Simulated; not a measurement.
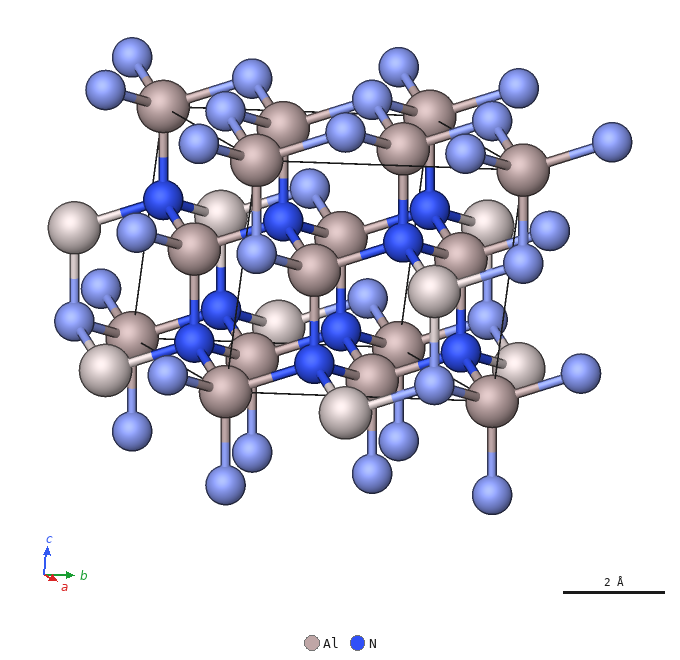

*The structure (ball-and-stick view of the cell of the calculation, seen slightly off an axis; neighbours outside the cell are drawn fainter).*

Near neighbours in the crystal (not all of them lie inside the picture): Al has 4 N at 1.91 Å; N has 4 Al at 1.91 Å.

# Single-point calculation of AlN

AlN (12 atoms in the cell), computed with DFT PBE, scalar-relativistic, plane waves, PAW, no spin polarisation.

The structure derives from a Materials Project entry. It belongs to a series of runs on one base structure; here: band edges sought over the zone.

The input
```yaml
crystal:
  lattice:
    - [-2.201624186, -2.201624186, 4.4032483719]
    - [2.201624186, -4.4032483719, 2.201624186]
    - [2.201624186, 2.201624186, 4.4032483719]
  atoms:
    - { symbol: Al, position: [0.3333333333, 0.3333333333, 0.0] }
    - { symbol: Al, position: [0.6666666667, 0.6666666667, 0.0] }
    - { symbol: Al, position: [0.0, 1.0, 0.0] }
    - { symbol: Al, position: [0.5, 1.0, 0.5] }
    - { symbol: Al, position: [0.8333333333, 0.3333333333, 0.5] }
    - { symbol: Al, position: [0.1666666667, 0.6666666667, 0.5] }
    - { symbol: "N", position: [0.625, 0.0, 0.125] }
    - { symbol: "N", position: [0.9583333333, 0.3333333333, 0.125] }
    - { symbol: "N", position: [0.2916666667, 0.6666666667, 0.125] }
    - { symbol: "N", position: [0.7916666667, 0.6666666667, 0.625] }
    - { symbol: "N", position: [0.125, 0.0, 0.625] }
    - { symbol: "N", position: [0.4583333333, 0.3333333333, 0.625] }
basis:
  ecutwfc: 420
kpoints:
  mp_grid: { grid: [6, 6, 6] }
  band_path: { path: [VBM, CBM], npoints: 2 }
hamiltonian:
  xc: pbe
scf:
  occupations: { method: gaussian, width: 0.02 }
output:
  forces: true
  stress: true
  eigenvalues: true
checkpoint:
  read: start.run
  write: ck
  compress: false
  write_wavefunctions: false
  write_every: 100000
```

Launched with:
```bash
dft run input.yaml --threads 2 --pin off --max-ram 5120MiB --backend cpu --events-out ev --progress --plain --runs-dir out
```

What the program printed
```
Engine: dft, x86_64-unknown-linux-gnu
Pseudopotentials: kind: paw
Pseudopotential: Al, paw, valence charge 3, recommended cutoff 420 eV (normal), Al.paw
Pseudopotential: N, paw, valence charge 5, recommended cutoff 420 eV (normal), N.paw
Functional definition: PBE
  parameter kappa = 0.804
  parameter beta = 0.06672455060314922
  exchange = pbe_x(kappa = kappa, mu = beta*pi^2/3)
  correlation = pbe_c(beta = beta)
Crystal: 12 atoms, lattice volume = 128.059 Å³
Basis set: ecut = 420 eV, 2459 PW (Γ), exchange–correlation on 80×80×80 points (8 copies of the dense FFT grid, shifted against one another)
Bands: 36, of which v1, the nominal top of the filled ones, is band 24 counted from 1 (23 counted from 0)
Symmetry: 12 space group operations
Space group: F-43m (ITA 216), of the structure as read, at distance tolerance 5.0e-5 Å
k-points: 68 of 216 (time reversal used)
Non-local potential: Al, projectors of the file, l = 0: 2, l = 1: 2, l = 2: 1
Non-local potential: N, projectors of the file, l = 0: 2, l = 1: 2, l = 2: 1
PAW form: soft (Blöchl's): semilocal exchange-correlation on the pseudo side does not see the compensation charge
PAW one-centre angular grid: Al, 110 points (default); XC on 64 Gauss nodes
PAW one-centre angular grid: N, 110 points (default); XC on 64 Gauss nodes
Initial density: read from a saved state, or passed on in memory by an earlier SCF of this step, an earlier step, the calling program or the single point that the run made first
Initial wavefunctions: pseudopotential atomic-orbital guess
Functional: x = pbe(κ = 0.804, μ = 0.2195149727645171), c = pbe(β = 0.06672455060314922)
iter 1 solved again at ethr=1.46e-8 eV; its pass at ethr=3.10e-3 eV (dr2=7.03e-6 eV) is discarded
SCF iter   1: F=—  HF=-5545.266463 eV  |F-HF|=—  |Δ(HF+E_count)|=         —  Δρ=1.37e-6  dr2=9.52e-10  ethr=1.46e-8  ⟨swp⟩=3.9  Hψ=19989  notcnv=0
preconditioner: auto → Resta (q_TF=auto, 2.317 Å⁻¹)  ε∞=4.1  [insulator: Δε(μ)=3.312 eV  Ē_g=13.010 eV  σ=0.020 eV  W_gap=1.00  n_scr=20 (ndim 8)  ℏωp=22.7 eV  f_vac=0.000  D(μ)=0.00/eV (n_scr^D=0)  ε∞_Penn≈4.1]
SCF iter   2: F=-5545.266463 eV  HF=-5545.266463 eV  |F-HF|=1.98e-10  |Δ(HF+E_count)|=   1.27e-7  Δρ=7.81e-7  dr2=2.84e-10  ethr=1.98e-12  ⟨swp⟩=7.6  Hψ=8789  notcnv=0
SCF 1 converged in 2 iterations: F = -5545.266463 eV  dr2 = 2.84e-10
  greatest PAW one-centre occupation: 0.787 electrons in one spin orbital (limit 2), on the N atom at site 11 (counted from 0), in its partial waves of l = 0
NSCF: frozen V_eff on 68 k-points
NSCF: frozen V_eff on 68 k-points
NSCF: frozen V_eff on 68 k-points
NSCF: frozen V_eff on 68 k-points
NSCF: frozen V_eff on 68 k-points
NSCF: frozen V_eff on 68 k-points
NSCF: frozen V_eff on 20 k-points
NSCF: frozen V_eff on 19 k-points
NSCF: frozen V_eff on 43 k-points
NSCF: frozen V_eff on 27 k-points
NSCF: frozen V_eff on 38 k-points
NSCF: frozen V_eff on 23 k-points
NSCF: frozen V_eff on 14 k-points
NSCF: frozen V_eff on 20 k-points
NSCF: frozen V_eff on 17 k-points
NSCF: frozen V_eff on 17 k-points
NSCF: frozen V_eff on 15 k-points
NSCF: frozen V_eff on 13 k-points
NSCF: frozen V_eff on 16 k-points
NSCF: frozen V_eff on 6 k-points
NSCF: frozen V_eff on 10 k-points
NSCF: frozen V_eff on 9 k-points
NSCF: frozen V_eff on 7 k-points
NSCF: frozen V_eff on 3 k-points
SCF converged after 2 iterations
Free energy (F): -5545.266463 eV
Harris-Foulkes:  -5545.266463 eV  (|F-HF|=1.98e-10)
Internal energy: -5545.266463 eV  (E = F + TS)
E sigma→0 (E₀):  -5545.266463 eV
Fermi energy:    8.377217 eV
--- Per-component energies (eV) ---
  E_band       = 82.411858
  E_kinetic    = 950.677299
  E_local      = -1350.017887  (includes V_loc(G=0)·N_el)
  E_nonlocal   = 331.812889
  E_hartree    = 467.089674
  E_xc         = -609.257638
  E_vxc        = -645.472704  (∫ρ·V_xc dr)
  E_paw        = -3570.201275  (= ΣΔE_a)
  E_vpaw       = -138.767679  (= ΣTr[D̂ρ^β])
  E_aug_tail   = 0.000581  (compensation charges beyond the density's cutoff)
  E_ewald      = -1765.370107
  E_smearing   = -0.000000  (= −TS)
  E_closure    = 0.000000  (closes the sum)
  Σ components = -5545.266463   (vs F -5545.266463, Δ=0.00e0)
--- Forces (eV/Å), atoms counted from 1 ---
  atom   1  Al    -0.00000144    -0.00000144     0.00002711
  atom   2  Al    -0.00000144    -0.00000144     0.00002711
  atom   3  Al    -0.00000144    -0.00000144     0.00002711
  atom   4  Al    -0.00000144    -0.00000144     0.00002711
  atom   5  Al    -0.00000144    -0.00000144     0.00002711
  atom   6  Al    -0.00000144    -0.00000144     0.00002711
  atom   7  N      0.00000583     0.00000583    -0.00002286
  atom   8  N      0.00000583     0.00000583    -0.00002286
  atom   9  N      0.00000583     0.00000583    -0.00002286
  atom  10  N      0.00000583     0.00000583    -0.00002286
  atom  11  N      0.00000583     0.00000583    -0.00002286
  atom  12  N      0.00000583     0.00000583    -0.00002286
  max |Σ_I F_I| component: 2.63e-5 eV/Å
--- Stress (GPa, compression-positive) ---
       -0.008605      -0.000142       0.000151
       -0.000142      -0.008605       0.000151
        0.000151       0.000151      -0.008185
  P = ⅓ Tr σ = -0.0085 GPa (-0.085 kbar)
--- Band table (eV; the first three rows and the last of 68) ---
  k-point 0: bands = ["-8.1092", "-6.1360", "-5.6576", "-5.6576", "-5.6570", "-5.6570", "0.9778", "2.1795", "2.1795", "2.5057", "2.5057", "3.1086", "3.1086", "3.8388", "3.8388", "5.1071", "5.1071", "5.6407", "5.6407", "6.2462", "6.2462", "6.7211", "6.7211", "6.7211", "10.6964", "12.7194", "12.7194", "13.1470", "13.1470", "13.8860", "16.4179", "16.5918", "16.5918", "16.6640", "16.6640", "17.7182"]
  k-point 1: bands = ["-8.0102", "-6.3229", "-5.6573", "-5.6573", "-5.6573", "-5.6573", "1.3246", "2.3035", "2.3035", "2.3035", "2.3035", "3.4784", "3.4784", "3.4784", "3.4784", "5.4064", "5.4064", "5.4064", "5.4064", "6.1307", "6.2744", "6.2744", "6.6852", "6.6852", "11.1886", "12.9266", "12.9266", "12.9266", "12.9266", "13.8025", "16.5539", "16.6341", "16.6341", "16.6341", "16.6341", "17.8664"]
  k-point 2: bands = ["-7.7237", "-6.7720", "-5.6576", "-5.6576", "-5.6570", "-5.6570", "2.1795", "2.1795", "2.2436", "2.5057", "2.5057", "3.1086", "3.1086", "3.8388", "3.8388", "4.8818", "5.1071", "5.1071", "5.6407", "5.6407", "6.3538", "6.3538", "6.5903", "6.5903", "12.1288", "12.7194", "12.7194", "13.1470", "13.1470", "13.5219", "16.5918", "16.5918", "16.6640", "16.6640", "16.9298", "18.1552"]
  k-point 67: bands = ["-7.0196", "-6.7873", "-6.3639", "-6.2051", "-5.5535", "-5.5388", "1.9996", "2.3996", "2.5177", "2.5890", "2.8383", "3.0797", "3.2666", "3.5001", "4.9184", "5.0085", "5.1695", "5.4039", "5.4811", "5.4876", "5.9539", "6.0163", "6.3841", "6.4274", "11.7196", "12.4148", "12.4972", "13.4482", "13.8673", "13.8681", "15.9457", "16.5313", "16.5838", "16.6130", "16.9578", "16.9874"]
```

Results in brief

- outcome: converged
- space group (tolerance 0.01 Å): F-43m (216)
- electrons treated: 48
- free energy: −5545.2665 eV
- Fermi energy: 8.377 eV
- gap on the k-point mesh: 3.31 eV
- gap on the band path: 3.31 eV
- pressure: −0.01 GPa
- largest force (length of the vector): under 0.001 eV/Å
- hardware: 2 threads of Intel Xeon (Granite Rapids), 32 GiB of memory available, shared host
- wall time: 33 s (CPU time 66 s)
- peak memory: 0.56 GiB
